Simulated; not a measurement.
# CH₆NSSb: one molecule under many settings, part 2 of 2

Gaussian basis; the settings change from run to run. Earlier steps stand in the parts before.

## (7) wB97/ANO-RCC-VTZP

Options: unrestricted orbitals.

The input, in.yaml:

```yaml
crystal:
  periodic: [false, false, false]
  atoms:
    - {symbol: N, position_ang: [-1.789520, 1.058088, -0.187951]}
    - {symbol: Sb, position_ang: [0.243159, 1.080195, -0.330803]}
    - {symbol: C, position_ang: [0.526998, -0.882267, 0.539393]}
    - {symbol: S, position_ang: [2.239774, -1.422752, 0.371842]}
    - {symbol: H, position_ang: [-2.260722, 0.568480, -0.936737]}
    - {symbol: H, position_ang: [-2.180658, 1.988107, -0.121516]}
    - {symbol: H, position_ang: [0.366019, 0.443577, -1.920198]}
    - {symbol: H, position_ang: [-0.075405, -1.604226, -0.011993]}
    - {symbol: H, position_ang: [0.201513, -0.885224, 1.579286]}
    - {symbol: H, position_ang: [2.811844, -0.395179, 1.021678]}
basis:
  gaussian: {orbitals: ANO-RCC-VTZP}
magnetization: {spin_polarized: true, initial_magnetization: 0}
hamiltonian: {xc: {name: wB97}}
```

Run with:

```bash
dft run in.yaml --threads 4 --pin off --events-out ev --progress --plain --max-ram 10444MiB
```

The log of the run, cut to the lines that bear on the results:

```text
Functional definition: wB97
  name "wB97"
  cite "Chai & Head-Gordon, J. Chem. Phys. 128, 084106 (2008) doi:10.1063/1.2834918"
  cite "Becke, J. Chem. Phys. 107, 8554 (1997) doi:10.1063/1.475007"
[...]
  # The coefficients of nought are those of the uniform gas.
[...]
      + integral(e_c_pw_opposite_spin*poly(b97_u_opposite, 1, cos1, cos2, cos3, cos4))
1784 factors; their error is unknown
582 factors; integrals over basis functions are off by at most 3.1e-5 eV
[...]
mean field -189859.53275006 eV, -6977.2091371512 hartree, gradient 8.3e-5 eV, S^2 0.000000; 0 other end points of the search recorded, 0 dependent functions left out
reference -189859.53272997 eV, -6977.2091364131 hartree; 43, 43 occupied and 203, 203 virtual orbitals, 1784 factors
Total energy: -189859.53272997 eV, -6977.2091364131 hartree
Relativity: scalar
```

It took 27 s on 4 threads of AMD EPYC 7R43, shared host; peak memory 1.2 GiB.

⟨S²⟩ 0.000.

## (8) r2SCAN/def2-TZVPP

Options: a point charge of -1.00 e beside it, rVV10 dispersion, the search for lower states set to off.

in.yaml, as its differences from that of step 7:

```diff
@@ -14,4 +14,4 @@
 basis:
-  gaussian: {orbitals: ANO-RCC-VTZP}
-magnetization: {spin_polarized: true, initial_magnetization: 0}
-hamiltonian: {xc: {name: wB97}}
+  gaussian: {orbitals: def2-TZVPP, point_charges: [{charge: -1.00, position_ang: [6.937, -0.098, -0.326]}]}
+hamiltonian: {xc: {name: r2SCAN}, dispersion: rvv10}
+scf: {lower_state_search: off}
```

Same command.

The log of the run, cut to the lines that bear on the results:

```text
Functional definition: r2SCAN+rVV10
  name "r2SCAN+rVV10"
  cite "Furness, Kaplan, Ning, Perdew & Sun, J. Phys. Chem. Lett. 11, 8208 (2020) doi:10.1021/acs.jpclett.0c02405"
  cite "Furness, Kaplan, Ning, Perdew & Sun, J. Phys. Chem. Lett. 11, 9248 (2020) doi:10.1021/acs.jpclett.0c03077"
  cite "Vydrov & Van Voorhis, J. Chem. Phys. 133, 244103 (2010) doi:10.1063/1.3521275"
  cite "Sabatini, Gorni & de Gironcoli, Phys. Rev. B 87, 041108(R) (2013) doi:10.1103/PhysRevB.87.041108"
  cite "Ning et al., Phys. Rev. B 106, 075422 (2022) doi:10.1103/PhysRevB.106.075422"
  parent "r2scan"
[...]
1356 factors; their error is unknown
[...]
mean field -19997.11229971 eV, -734.8803224849 hartree, gradient 5.0e-6 eV, S^2 0.000000; 0 other end points of the search recorded, 0 dependent functions left out
reference -19997.11231253 eV, -734.8803229558 hartree; 29, 29 occupied and 209, 209 virtual orbitals, 1356 factors
Total energy: -19997.11231253 eV, -734.8803229558 hartree
Checks for a lower state left out: stability, starts, cluster_reference, orbital_swaps, neighbouring_geometries, increment
```

Wall time 2.4 s (4 threads of AMD EPYC 7R43, shared host); peak memory 0.34 GiB.

## (9) PBE0-DH/def2-TZVPD

This run has the search for lower states set to full.

in.yaml, as its differences from that of step 8:

```diff
@@ -14,4 +14,5 @@
 basis:
-  gaussian: {orbitals: def2-TZVPP, point_charges: [{charge: -1.00, position_ang: [6.937, -0.098, -0.326]}]}
-hamiltonian: {xc: {name: r2SCAN}, dispersion: rvv10}
-scf: {lower_state_search: off}
+  gaussian: {orbitals: def2-TZVPD}
+hamiltonian: {xc: {name: PBE0-DH}}
+scf: {lower_state_search: full}
+output: {forces: true}
```

The command is unchanged.

The log of the run, cut to the lines that bear on the results:

```text
Functional definition: PBE0-DH
  name "PBE0-DH"
  cite "Brémond & Adamo, J. Chem. Phys. 135, 024106 (2011) doi:10.1063/1.3604569"
  cite "Perdew, Burke & Ernzerhof, Phys. Rev. Lett. 77, 3865 (1996) doi:10.1103/PhysRevLett.77.3865"
[...]
1716 factors; integrals over basis functions are off by at most 1.0e-3 eV
[...]
mean field -19986.32445582 eV, -734.4838765342 hartree, gradient 1.3e-6 eV, S^2 0.000000; 0 other end points of the search recorded, 0 dependent functions left out
11 core orbitals not correlated: weight in the atoms' cores, before any rotation towards them, 1.000 or more for the frozen orbitals, at most 0.000 for the correlated occupied ones
reference -19986.32448703 eV, -734.4838776809 hartree; 18, 18 occupied and 201, 201 virtual orbitals, 1716 factors
second order -30.48244971 eV of doubles, -0.00000000 eV of singles
[...]
Total energy: -19990.13479324 eV, -734.6239038515 hartree
Atom 0 at    -1.789520     1.058088    -0.187951 Å, force     0.106257     0.045992    -0.086759 eV/Å
Atom 1 at     0.243159     1.080195    -0.330803 Å, force    -0.166115    -0.232130    -0.056269 eV/Å
Atom 2 at     0.526998    -0.882267     0.539393 Å, force    -0.021829     0.064921    -0.032436 eV/Å
Atom 3 at     2.239774    -1.422752     0.371842 Å, force    -0.049837     0.156077     0.090757 eV/Å
Atom 4 at    -2.260722     0.568480    -0.936737 Å, force     0.056970     0.071586     0.088881 eV/Å
Atom 5 at    -2.180658     1.988107    -0.121516 Å, force     0.045135    -0.118569    -0.018431 eV/Å
Atom 6 at     0.366019     0.443577    -1.920198 Å, force    -0.016194     0.062701     0.139549 eV/Å
Atom 7 at    -0.075405    -1.604226    -0.011993 Å, force     0.053589     0.067525     0.045982 eV/Å
Atom 8 at     0.201513    -0.885224     1.579286 Å, force     0.046292    -0.001937    -0.099954 eV/Å
Atom 9 at     2.811844    -0.395179     1.021678 Å, force    -0.054267    -0.116165    -0.071320 eV/Å
Dipole moment:    -0.240791     0.251590    -0.051789 e Å
```

It took 15 s on 4 threads of AMD EPYC 7R43, shared host; peak memory 0.85 GiB.

Largest force 0.291 eV/Å, dipole 1.69 D.

## (10) CCSD/def2-mTZVP

This run has unrestricted orbitals, atoms shaken by 0.03 Å, a grid of angular degree 47.

The input, in.yaml:

```yaml
crystal:
  periodic: [false, false, false]
  atoms:
    - {symbol: N, position_ang: [-1.779031, 1.030852, -0.162136]}
    - {symbol: Sb, position_ang: [0.262748, 1.070168, -0.296062]}
    - {symbol: C, position_ang: [0.557098, -0.882261, 0.572895]}
    - {symbol: S, position_ang: [2.208552, -1.453442, 0.411157]}
    - {symbol: H, position_ang: [-2.222934, 0.547241, -0.936452]}
    - {symbol: H, position_ang: [-2.133622, 1.922380, -0.106512]}
    - {symbol: H, position_ang: [0.385226, 0.476834, -1.961605]}
    - {symbol: H, position_ang: [-0.096596, -1.672341, 0.003116]}
    - {symbol: H, position_ang: [0.217909, -0.912766, 1.634318]}
    - {symbol: H, position_ang: [2.789453, -0.320614, 1.002741]}
basis:
  gaussian: {orbitals: def2-mTZVP, final_grid: {core_spheres: 20, valence_spheres: 16, degree: 47}}
magnetization: {spin_polarized: true, initial_magnetization: 0}
hamiltonian: {xc: {name: HF}}
correlation: {method: ccsd}
```

Same command.

The log of the run, cut to the lines that bear on the results:

```text
Functional definition: HF
  name "HF"
  cite "Fock, Z. Phys. 61, 126 (1930) doi:10.1007/BF01340294"
  parent pbe
[...]
1153 factors; integrals over basis functions are off by at most 1.1e-3 eV
[...]
mean field -19934.65382788 eV, -732.5850159810 hartree, gradient 2.8e-6 eV, S^2 0.000000; 0 other end points of the search recorded, 0 dependent functions left out
11 core orbitals not correlated: weight in the atoms' cores, before any rotation towards them, 1.000 or more for the frozen orbitals, at most 0.000 for the correlated occupied ones
reference -19934.65382788 eV, -732.5850159810 hartree; 18, 18 occupied and 85, 85 virtual orbitals, 1153 factors
second order -16.28767759 eV of doubles, -0.00000000 eV of singles
cycle   1  -16.92669892 eV  change   -6.4e-1 eV  update   1.1e-1
[...]
cycle  10  -17.59099446 eV  change    1.6e-5 eV  update   2.2e-5
Total energy: -19952.24482234 eV, -733.2314731038 hartree
```

It took 14 s on 4 threads of AMD EPYC 7R43, shared host; peak memory 1.4 GiB.

⟨S²⟩ 0.000, T1 0.012.

## (11) All runs side by side

| level | charge | multiplicity | geometry | functions | energy (eV) | time |
| --- | --- | --- | --- | --- | --- | --- |
| B3LYP5/def2-SVPD | -1 | 2 | relaxed | 147 | -19988.337 | 13 s |
| B97M-V/def2-mTZVPP | 0 | 1 | relaxed | 136 | -19995.606 | 4.1 s |
| B97M-V/def2-mTZVPP | 0 | 1 | relaxed | 136 | -19995.606 | 24 s |
| r2SCAN0/def2-TZVPD | 0 | 1 | relaxed | 230 | -19998.178 | 4.6 s |
| SPW92/def2-TZVPP | -1 | 2 | shaken | 238 | -19926.614 | 15 s |
| wB97/ANO-RCC-VTZP | 0 | 1 | relaxed | 246 | -189859.533 | 27 s |
| r2SCAN/def2-TZVPP | 0 | 1 | relaxed, point charge | 238 | -19997.112 | 2.4 s |
| PBE0-DH/def2-TZVPD | 0 | 1 | relaxed | 230 | -19990.135 | 15 s |
| CCSD/def2-mTZVP | 0 | 1 | shaken | 114 | -19952.245 | 14 s |

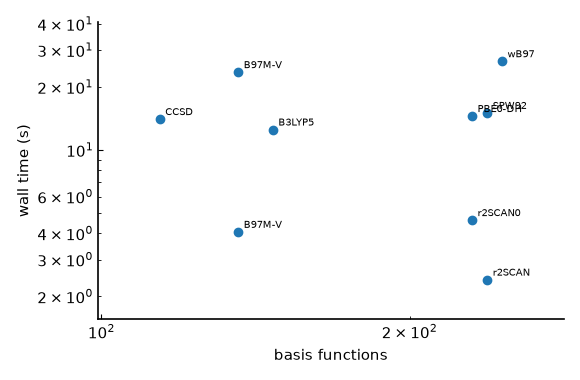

Wall time against the number of basis functions (shared host).

## (12) Outcome

This closing draws on all 2 parts.

| quantity | value |
| --- | --- |
| runs | 9 |
| quickest | r2SCAN/def2-TZVPP, 2.4 s |
| slowest | wB97/ANO-RCC-VTZP, 27 s |
| spread of total energies, same state and geometry | 169869.4 eV |
| dipole, same state and geometry | 1.69 to 1.77 D |

What this shows: wB97/ANO-RCC-VTZP took 11 times as long as r2SCAN/def2-TZVPP. The jobs differ in tasks and options as well as level. Total energies at one charge and spin differ by 169869 eV between levels, so only differences within one level mean anything. Some of these runs are scalar-relativistic and others not, which shifts the totals of all-electron atoms past neon by several eV an atom and more; core potentials, where a basis has them, take the core out of the total altogether. At the PBE0-D4/def2-TZVP geometry and in the same state, the sound runs without point charges leave forces up to 0.49 eV/Å (B97M-V/def2-mTZVPP). At that geometry and state the dipole changes by 4 % between the lowest and highest value.
